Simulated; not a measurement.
Below: the site moment of Mn3ZnC, space group Pm-3m.

Level of theory: PBE; plane-wave spin-polarised DFT, collinear, PAW, self-consistent single point; PAW set soft_1. Settings: cutoff 420 eV, 8×4×8 k-mesh, Fermi-Dirac occupations, smearing width 0.05 eV, search for lower states off, initial order antiferro q=(0,1/2,1/2) +-+-+-, supercell matrix ([1, 0, 0], [0, 2, 0], [0, 1, 1]), start orbitals atoms, PAW set soft 1, starting moments 3.5 -3.5 3.5 -3.5 3.5 -3.5 0 0 0 0 μB. Functional: PBE. The state is antiferromagnetic and need not be the lowest. The cell is a computed entry of a database, at its computed volume; whether it is the phase that this substance takes at low temperature was not checked, so the results belong to this structure alone. The program's own search for lower states was off in the run that this rests on.

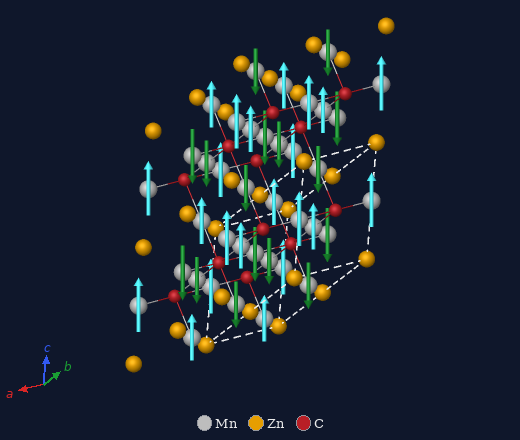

Site moment as arrows, the longest 2.24 μB. Up and down stand for the sign. Arrows give size and sign along the axis of quantisation, drawn up and down the page. The two directions have two colours. 2×1×2 cells are drawn. Some periodic images of atoms are drawn too.

**Question.** What are the main numbers here, and why do they look so?

Of the site moment by atom, the largest in size is 2.24 μB, on Mn1. Opposed moments of equal size cancel, so the cell has no net moment. Symmetry leaves 4 kinds of site among the 10 atoms, and equivalent atoms carry values of equal size.

Site moment by atom:

```
atom  site moment (μB)
 Mn1              2.24
 Mn2             -2.24
 Mn3              1.78
 Mn4             -1.78
 Mn5              1.78
 Mn6             -1.78
 Zn7              0.00
 Zn8              0.00
  C9             -0.04
 C10              0.04
```

Measured cost: 24 s on 4 threads of Arm Neoverse V2, shared host (SCF, PBE, spin-polarised, Mn3ZnC, 10 atoms, k-mesh 8×4×8, cutoff 420 eV).

[Logs and program files are shortened in this print: banners, set-up blocks, solver, clock and traceback lines can be left out without a mark of their own.]

[Logs are printed without paths, hosts, clocks, repeated set-up lines and the standing remarks that a program may print on its own settings, such as how far it seeks lower states.]

[Hosts, paths, dates, database ids (printed as entryN), source tags and the programs' standing remarks are cut or masked in the printed files.]

[Where a cell is said to come from a database of computed structures, the database is the Materials Project.]
